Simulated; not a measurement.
## NbP2: single-point calculation

NbP2 (C2/m, 6 atoms in the cell), computed with DFT PBEsol, scalar-relativistic, plane waves, PAW, no spin polarisation.

The structure derives from a Materials Project entry. It belongs to a series of runs on one base structure; here: input fault: lattice vectors in bohr read as angstrom. Figures and captions count atoms from 1; the log counts them from 0 in places.

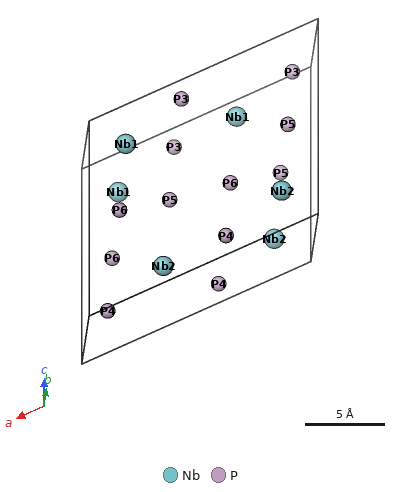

The structure as given in the input (ball-and-stick view of the cell 2 times as large as that of the calculation, set on its symmetry axes, seen at an oblique angle; atoms are numbered from 1 in the order of the input). An atom can appear more than once, as a periodic image.

The input
```yaml
crystal:
  lattice:
    - [8.3979495314, -3.1215736126, 0.0]
    - [8.3979495314, 3.1215736126, 0.0]
    - [-6.9584325613, 0.0, 12.5154603617]
  atoms:
    - { symbol: Nb, position: [0.84014981, 0.84014981, 0.79883344] }
    - { symbol: Nb, position: [0.15985019, 0.15985019, 0.20116656] }
    - { symbol: P, position: [0.59729157, 0.59729157, 0.90151873] }
    - { symbol: P, position: [0.40270843, 0.40270843, 0.09848127] }
    - { symbol: P, position: [0.13267672, 0.13267672, 0.52639047] }
    - { symbol: P, position: [0.86732328, 0.86732328, 0.47360953] }
basis:
  ecutwfc: 420
kpoints:
  mp_grid: { grid: [4, 4, 2] }
hamiltonian:
  xc: pbesol
scf:
  occupations: { method: gaussian, width: 0.1 }
  max_iter: 94
output:
  forces: true
  stress: true
  eigenvalues: true
```

Run as:
```bash
dft run input.yaml --threads 1 --pin off --max-ram 2560MiB --backend cpu --events-out ev --progress --plain --runs-dir out
```

Log
```
band count auto-derived: 31, from the close of a first SCF at 29 (N_el = 46.0; filled up to band 23; 29 by the electrons, moments and atoms)
Engine: dft, x86_64-unknown-linux-gnu
Pseudopotentials: kind: paw
Pseudopotential: Nb, paw, valence charge 13, recommended cutoff 420 eV (normal), Nb.paw
Pseudopotential: P, paw, valence charge 5, recommended cutoff 420 eV (normal), P.paw
Functional definition: PBEsol
  exchange = pbesol_x
  correlation = pbesol_c
Crystal: 6 atoms, lattice volume = 656.181 Å³
Basis set: ecut = 420 eV, 12797 PW (Γ), exchange–correlation on 120×120×192 points (8 copies of the dense FFT grid, shifted against one another)
Bands: 29, of which v1, the nominal top of the filled ones, is band 23 counted from 1 (22 counted from 0)
Symmetry: 4 space group operations
Space group: C2/m (ITA 12), of the structure as read, at distance tolerance 8.7e-5 Å
k-points: 14 of 32
Non-local potential: Nb, projectors of the file, l = 0: 3, l = 1: 2, l = 2: 2, l = 3: 1
Non-local potential: P, projectors of the file, l = 0: 2, l = 1: 2, l = 2: 2
PAW form: soft (Blöchl's): semilocal exchange-correlation on the pseudo side does not see the compensation charge
PAW frozen core: Nb, regenerated for the run's functional, and the local potential with it (the file was generated under x = pbe(κ = 0.804, μ = 0.2195149727645171), c = pbe(β = 0.06672455060314922))
PAW frozen core: P, regenerated for the run's functional, and the local potential with it (the file was generated under x = pbe(κ = 0.804, μ = 0.2195149727645171), c = pbe(β = 0.06672455060314922))
PAW one-centre angular grid: Nb, 590 points (default); XC on 64 Gauss nodes
PAW one-centre angular grid: P, 110 points (default); XC on 64 Gauss nodes
Initial density: superposition of atomic densities (neutral atoms: chi_scale 0, normalization atom), corrected by the library's trained network
Initial wavefunctions: pseudopotential atomic-orbital guess
Functional: x = pbesol(κ = 0.804, μ = 0.12345679012345678), c = pbesol(β = 0.046)
SCF iter   1: F=—  HF=-11913.730427 eV  |F-HF|=—  |Δ(HF+E_count)|=         —  Δρ=5.36e-3  dr2=5.13e-1  ethr=1.77e-3  ⟨swp⟩=5.4  Hψ=1566  notcnv=0
preconditioner: auto → LDOS  [metal: Δε(μ)=0.013 eV  Ē_g=2.502 eV  σ=0.100 eV  W_gap=0.07  n_scr=66 (ndim 8)  ℏωp=7.9 eV  f_vac=0.243  D(μ)=56.18/eV (n_scr^D=660)  β→1.0]
SCF iter   2: F=—  HF=-11913.721447 eV  |F-HF|=—  |Δ(HF+E_count)|=   8.98e-3  Δρ=7.63e-3  dr2=3.40e-1  ethr=1.12e-3  ⟨swp⟩=2.1  Hψ=727  notcnv=0
SCF iter   3: F=—  HF=-11913.719222 eV  |F-HF|=—  |Δ(HF+E_count)|=   2.22e-3  Δρ=6.91e-3  dr2=2.94e-1  ethr=7.39e-4  ⟨swp⟩=2.1  Hψ=543  notcnv=0
SCF iter   4: F=—  HF=-11913.697491 eV  |F-HF|=—  |Δ(HF+E_count)|=   2.17e-2  Δρ=3.01e-3  dr2=1.65e-1  ethr=6.38e-4  ⟨swp⟩=2.0  Hψ=482  notcnv=0
SCF iter   5: F=—  HF=-11913.694899 eV  |F-HF|=—  |Δ(HF+E_count)|=   2.59e-3  Δρ=1.72e-3  dr2=5.94e-2  ethr=3.59e-4  ⟨swp⟩=1.0  Hψ=422  notcnv=0
SCF iter   6: F=—  HF=-11913.697750 eV  |F-HF|=—  |Δ(HF+E_count)|=   2.85e-3  Δρ=2.18e-3  dr2=2.80e-2  ethr=1.29e-4  ⟨swp⟩=1.7  Hψ=497  notcnv=0
SCF iter   7: F=—  HF=-11913.695640 eV  |F-HF|=—  |Δ(HF+E_count)|=   2.11e-3  Δρ=2.58e-4  dr2=1.06e-3  ethr=6.08e-5  ⟨swp⟩=1.6  Hψ=483  notcnv=0
SCF iter   8: F=—  HF=-11913.695977 eV  |F-HF|=—  |Δ(HF+E_count)|=   3.37e-4  Δρ=1.29e-4  dr2=1.51e-4  ethr=2.30e-6  ⟨swp⟩=2.4  Hψ=634  notcnv=0
SCF iter   9: F=—  HF=-11913.696110 eV  |F-HF|=—  |Δ(HF+E_count)|=   1.34e-4  Δρ=2.48e-4  dr2=3.67e-4  ethr=3.28e-7  ⟨swp⟩=2.9  Hψ=687  notcnv=0  recentre
SCF iter  10: F=—  HF=-11913.696084 eV  |F-HF|=—  |Δ(HF+E_count)|=   2.68e-5  Δρ=6.18e-5  dr2=4.92e-5  ethr=3.28e-7  ⟨swp⟩=2.1  Hψ=536  notcnv=0
SCF iter  11: F=—  HF=-11913.696022 eV  |F-HF|=—  |Δ(HF+E_count)|=   6.12e-5  Δρ=1.98e-5  dr2=5.68e-6  ethr=1.07e-7  ⟨swp⟩=5.3  Hψ=663  notcnv=1
SCF iter  12: F=—  HF=-11913.696020 eV  |F-HF|=—  |Δ(HF+E_count)|=   2.42e-6  Δρ=8.51e-6  dr2=9.98e-7  ethr=1.24e-8  ⟨swp⟩=5.6  Hψ=705  notcnv=1
SCF iter  13: F=—  HF=-11913.696022 eV  |F-HF|=—  |Δ(HF+E_count)|=   1.50e-6  Δρ=1.69e-5  dr2=1.58e-6  ethr=2.17e-9  ⟨swp⟩=5.6  Hψ=721  notcnv=1
SCF iter  14: F=—  HF=-11913.696021 eV  |F-HF|=—  |Δ(HF+E_count)|=   1.96e-7  Δρ=8.26e-6  dr2=4.35e-7  ethr=2.17e-9  ⟨swp⟩=2.9  Hψ=601  notcnv=0
SCF iter  15: F=—  HF=-11913.696021 eV  |F-HF|=—  |Δ(HF+E_count)|=   3.38e-8  Δρ=3.84e-6  dr2=1.00e-7  ethr=2.17e-10  ⟨swp⟩=4.1  Hψ=1783  notcnv=0
SCF iter  16: F=-11913.696021 eV  HF=-11913.696021 eV  |F-HF|=5.84e-9  |Δ(HF+E_count)|=   4.63e-9  Δρ=1.32e-6  dr2=1.57e-8  ethr=2.17e-10  ⟨swp⟩=4.7  Hψ=1449  notcnv=0
SCF 1, on 29 bands, converged in 16 iterations: F = -11913.696021 eV; the run's SCF on all bands comes behind
  greatest PAW one-centre occupation: 0.997 electrons in one spin orbital (limit 2), on the Nb atom at site 1 (counted from 0), in its partial waves of l = 0
The result of the SCF on 29 bands, without a stress, told ahead of the SCF on all bands, whose result is the run's:
SCF converged after 16 iterations
Free energy (F): -11913.696021 eV
Harris-Foulkes:  -11913.696021 eV  (|F-HF|=5.84e-9)
Internal energy: -11913.394145 eV  (E = F + TS)
E sigma→0 (E₀):  -11913.545083 eV
Entropy (-TS):   -0.301876 eV (-50.313 meV/atom)
Fermi energy:    -2.292587 eV
--- Per-component energies (eV) ---
  E_band       = -784.261408
  E_kinetic    = 1016.653928
  E_local      = -4382.963617  (includes V_loc(G=0)·N_el)
  E_nonlocal   = 392.197308
  E_hartree    = 1522.675484
  E_xc         = -545.533841
  E_vxc        = -604.927500  (∫ρ·V_xc dr)
  E_paw        = -8254.447557  (= ΣΔE_a)
  E_vpaw       = -250.576258  (= ΣTr[D̂ρ^β])
  E_aug_tail   = 0.000027  (compensation charges beyond the density's cutoff)
  E_ewald      = -1662.537680
  E_core_change = 0.561802  (= ΣΔE_core)
  E_smearing   = -0.301876  (= −TS)
  E_closure    = -0.000000  (closes the sum)
  Σ components = -11913.696021   (vs F -11913.696021, Δ=0.00e0)
--- Forces (eV/Å), atoms counted from 1 ---
  atom   1  Nb     0.08388206    -0.00000000     0.03784372
  atom   2  Nb    -0.08388206     0.00000000    -0.03784372
  atom   3  P     -0.36362798    -0.00000000     0.29186298
  atom   4  P      0.36362798     0.00000000    -0.29186298
  atom   5  P     -0.20564719    -0.00000000     0.09635429
  atom   6  P      0.20564719     0.00000000    -0.09635429
  max |Σ_I F_I| component: 5.55e-17 eV/Å
--- Band table (eV; the first three rows and the last of 14) ---
  k-point 0: bands = ["-58.1836", "-58.1836", "-34.2540", "-34.2540", "-34.2539", "-34.2538", "-34.2436", "-34.2436", "-10.7274", "-10.6613", "-10.6277", "-10.5976", "-2.9124", "-2.8848", "-2.6716", "-2.4507", "-2.4472", "-2.4182", "-2.3880", "-2.3788", "-2.3585", "-2.3248", "-2.3049", "-2.2732", "-2.2533", "-2.2304", "-2.2253", "-2.1510", "-2.1040"]
  k-point 1: bands = ["-58.1836", "-58.1836", "-34.2540", "-34.2540", "-34.2539", "-34.2538", "-34.2436", "-34.2436", "-10.7272", "-10.6616", "-10.6275", "-10.5976", "-2.8806", "-2.8741", "-2.6147", "-2.6004", "-2.4507", "-2.4504", "-2.4378", "-2.4231", "-2.3351", "-2.3096", "-2.2758", "-2.2734", "-2.2381", "-2.1823", "-2.1789", "-2.1636", "-2.1581"]
  k-point 2: bands = ["-58.1836", "-58.1836", "-34.2540", "-34.2540", "-34.2539", "-34.2538", "-34.2436", "-34.2436", "-10.7198", "-10.6552", "-10.6292", "-10.6013", "-2.8663", "-2.7975", "-2.6321", "-2.6064", "-2.4958", "-2.4626", "-2.4422", "-2.4146", "-2.3799", "-2.3516", "-2.3454", "-2.2580", "-2.2352", "-2.2067", "-2.1589", "-2.1440", "-2.1297"]
  k-point 13: bands = ["-58.1836", "-58.1836", "-34.2540", "-34.2540", "-34.2539", "-34.2538", "-34.2436", "-34.2436", "-10.7050", "-10.6457", "-10.6432", "-10.6214", "-2.9862", "-2.9232", "-2.5584", "-2.5056", "-2.4542", "-2.4351", "-2.3924", "-2.3419", "-2.3383", "-2.3250", "-2.3048", "-2.2650", "-2.2519", "-2.2445", "-2.1777", "-2.1560", "-2.1245"]
Of that result alone: the bands leave out some 4.149e-3 electrons a cell, over the threshold 1e-3 (by scf.eigensolver.empty_state_threshold): the first level above them, at -2.1178 eV, would hold 1.346e-2 of 2 at k-index 1, k = (0.0000, 0.0000, -0.5000) — in the run's first SCF, on fewer bands than the run's own 31
Bands: 31, of which v1, the nominal top of the filled ones, is band 23 counted from 1 (22 counted from 0)
Initial density: handed on by an earlier stage of this run
iter 1 solved again at ethr=2.14e-6 eV; its pass at ethr=3.10e-3 eV (dr2=9.83e-4 eV) is discarded
SCF iter   1: F=—  HF=-11913.696186 eV  |F-HF|=—  |Δ(HF+E_count)|=         —  Δρ=1.34e-5  dr2=1.41e-6  ethr=2.14e-6  ⟨swp⟩=3.4  Hψ=5133  notcnv=0
automatic band count: the SCF goes on with 39 bands, as 31 were too few: the levels above may hold too much charge
eigensolver tolerance schedule: the retry pair's looser diagonalisation over-reported the residual by 694.10 of it (diagonalisation noise at 0.92 of the residual, at the tolerance the schedule requests for it); recorded, not acted on — ethr = c·dr2/N_el stays at c = 1.0e-1
preconditioner: auto → LDOS  [metal: Δε(μ)=0.012 eV  Ē_g=3.237 eV  σ=0.100 eV  W_gap=0.07  n_scr=66 (ndim 8)  ℏωp=7.9 eV  f_vac=0.215  D(μ)=60.57/eV (n_scr^D=750)  β→1.0]
SCF iter   2: F=—  HF=-11913.696112 eV  |F-HF|=—  |Δ(HF+E_count)|=   7.43e-5  Δρ=5.06e-5  dr2=1.44e-5  ethr=3.07e-9  ⟨swp⟩=3.1  Hψ=1082  notcnv=0
SCF iter   3: F=—  HF=-11913.696110 eV  |F-HF|=—  |Δ(HF+E_count)|=   1.30e-6  Δρ=5.04e-6  dr2=1.74e-7  ethr=3.07e-9  ⟨swp⟩=1.9  Hψ=831  notcnv=0
SCF iter   4: F=—  HF=-11913.696110 eV  |F-HF|=—  |Δ(HF+E_count)|=   1.57e-8  Δρ=6.72e-6  dr2=3.11e-7  ethr=2.17e-10  ⟨swp⟩=7.3  Hψ=1987  notcnv=0
SCF iter   5: F=—  HF=-11913.696110 eV  |F-HF|=—  |Δ(HF+E_count)|=   1.14e-8  Δρ=4.93e-6  dr2=1.59e-7  ethr=3.77e-10  ⟨swp⟩=1.1  Hψ=547  notcnv=0
SCF iter   6: F=-11913.696110 eV  HF=-11913.696110 eV  |F-HF|=3.89e-8  |Δ(HF+E_count)|=   1.01e-8  Δρ=2.11e-6  dr2=4.85e-8  ethr=2.17e-10  ⟨swp⟩=3.0  Hψ=1253  notcnv=0
SCF 2 converged in 6 iterations: F = -11913.696110 eV  dr2 = 4.85e-8
```

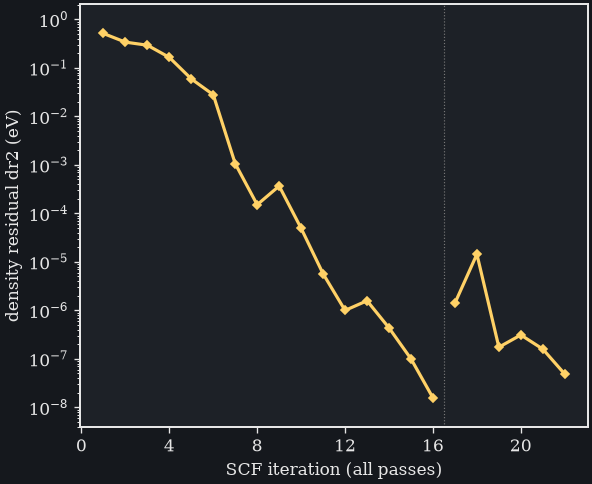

Convergence of the self-consistent field: density residual dr2 against the SCF iteration. The dotted line parts a first SCF on fewer bands from the closing SCF on all bands, which starts from the first one's density. The passes take 16 and 6 iterations.

```
SCF converged after 22 iterations (16 of them on 29 bands)
Free energy (F): -11913.696110 eV
Harris-Foulkes:  -11913.696110 eV  (|F-HF|=3.89e-8)
Internal energy: -11913.393240 eV  (E = F + TS)
E sigma→0 (E₀):  -11913.544675 eV
Entropy (-TS):   -0.302870 eV (-50.478 meV/atom)
Fermi energy:    -2.292640 eV
--- Per-component energies (eV) ---
  E_band       = -784.259345
  E_kinetic    = 1016.656954
  E_local      = -4382.963186  (includes V_loc(G=0)·N_el)
  E_nonlocal   = 392.198120
  E_hartree    = 1522.673273
  E_xc         = -545.534906
  E_vxc        = -604.928809  (∫ρ·V_xc dr)
  E_paw        = -8254.447644  (= ΣΔE_a)
  E_vpaw       = -250.576409  (= ΣTr[D̂ρ^β])
  E_aug_tail   = 0.000027  (compensation charges beyond the density's cutoff)
  E_ewald      = -1662.537680
  E_core_change = 0.561802  (= ΣΔE_core)
  E_smearing   = -0.302870  (= −TS)
  E_closure    = -0.000000  (closes the sum)
  Σ components = -11913.696110   (vs F -11913.696110, Δ=0.00e0)
--- Forces (eV/Å), atoms counted from 1 ---
  atom   1  Nb     0.08391982    -0.00000000     0.03775343
  atom   2  Nb    -0.08391982     0.00000000    -0.03775343
  atom   3  P     -0.36353659    -0.00000000     0.29176502
  atom   4  P      0.36353659     0.00000000    -0.29176502
  atom   5  P     -0.20578519    -0.00000000     0.09629880
  atom   6  P      0.20578519     0.00000000    -0.09629880
  max |Σ_I F_I| component: 5.55e-17 eV/Å
--- Stress (GPa, compression-positive) ---
       -3.178744      -0.000000      -0.114404
       -0.000000      -2.329825       0.000000
       -0.114404       0.000000      -2.809488
  P = ⅓ Tr σ = -2.7727 GPa (-27.727 kbar)
--- Band table (eV; the first three rows and the last of 14) ---
  k-point 0: bands = ["-58.1836", "-58.1836", "-34.2540", "-34.2540", "-34.2539", "-34.2538", "-34.2436", "-34.2436", "-10.7273", "-10.6613", "-10.6276", "-10.5976", "-2.9124", "-2.8848", "-2.6716", "-2.4507", "-2.4471", "-2.4182", "-2.3880", "-2.3788", "-2.3585", "-2.3248", "-2.3049", "-2.2732", "-2.2533", "-2.2304", "-2.2253", "-2.1510", "-2.1039", "-2.0759", "-2.0591", "-2.0472", "-2.0253", "-1.9613", "-1.7667", "-1.5777", "0.7693", "1.2680", "1.6126"]
  k-point 1: bands = ["-58.1836", "-58.1836", "-34.2540", "-34.2540", "-34.2539", "-34.2538", "-34.2436", "-34.2436", "-10.7272", "-10.6615", "-10.6275", "-10.5976", "-2.8806", "-2.8740", "-2.6146", "-2.6004", "-2.4506", "-2.4503", "-2.4377", "-2.4230", "-2.3351", "-2.3096", "-2.2757", "-2.2734", "-2.2381", "-2.1823", "-2.1789", "-2.1636", "-2.1581", "-2.1178", "-2.0545", "-1.9918", "-1.9677", "-1.8662", "-1.7389", "-1.7135", "0.9622", "1.2037", "1.4792"]
  k-point 2: bands = ["-58.1836", "-58.1836", "-34.2540", "-34.2540", "-34.2539", "-34.2538", "-34.2436", "-34.2436", "-10.7198", "-10.6551", "-10.6291", "-10.6013", "-2.8663", "-2.7975", "-2.6320", "-2.6064", "-2.4958", "-2.4626", "-2.4422", "-2.4145", "-2.3799", "-2.3516", "-2.3454", "-2.2580", "-2.2352", "-2.2067", "-2.1589", "-2.1440", "-2.1297", "-2.0706", "-2.0334", "-2.0229", "-1.9910", "-1.8667", "-1.7580", "-1.6112", "0.9379", "1.1526", "1.3289"]
  k-point 13: bands = ["-58.1836", "-58.1836", "-34.2540", "-34.2540", "-34.2539", "-34.2538", "-34.2436", "-34.2436", "-10.7050", "-10.6456", "-10.6431", "-10.6213", "-2.9862", "-2.9232", "-2.5584", "-2.5055", "-2.4541", "-2.4351", "-2.3924", "-2.3418", "-2.3383", "-2.3250", "-2.3048", "-2.2650", "-2.2519", "-2.2445", "-2.1776", "-2.1559", "-2.1245", "-2.0979", "-2.0696", "-2.0373", "-2.0081", "-1.9987", "-1.6398", "-1.5127", "0.7401", "0.7786", "1.4830"]
```

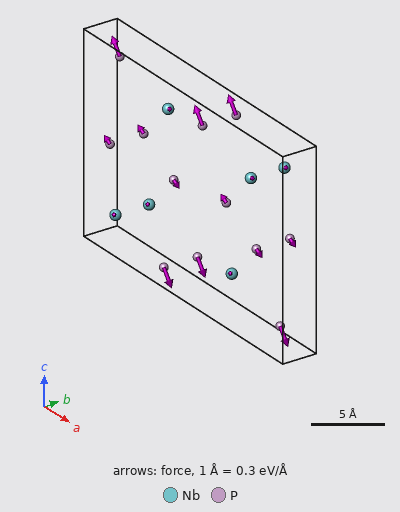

Forces on the atoms as pink arrows (ball-and-stick view of the cell 2 times as large as that of the calculation, set on its symmetry axes, seen slightly off an axis). The largest act on P3, P4 (0.47 eV/Å); P5, P6 (0.23 eV/Å). Atoms are counted from 1 in the order of the input and aren't labelled in the picture. The geometry is not a stationary point of this energy.

Results in brief

```csv
quantity,value
outcome,converged
space group (tolerance 0.01 Å),C2/m (12)
electrons treated,46
free energy,−11913.6961 eV
Fermi energy,−2.293 eV
gap on the k-point mesh,none (metallic)
pressure,−2.77 GPa
largest force (length of the vector),0.466 eV/Å
hardware,"1 thread of Intel Xeon @ 2.70GHz, 189 GiB of memory available, shared host"
wall time,63 s
peak memory,0.88 GiB
```
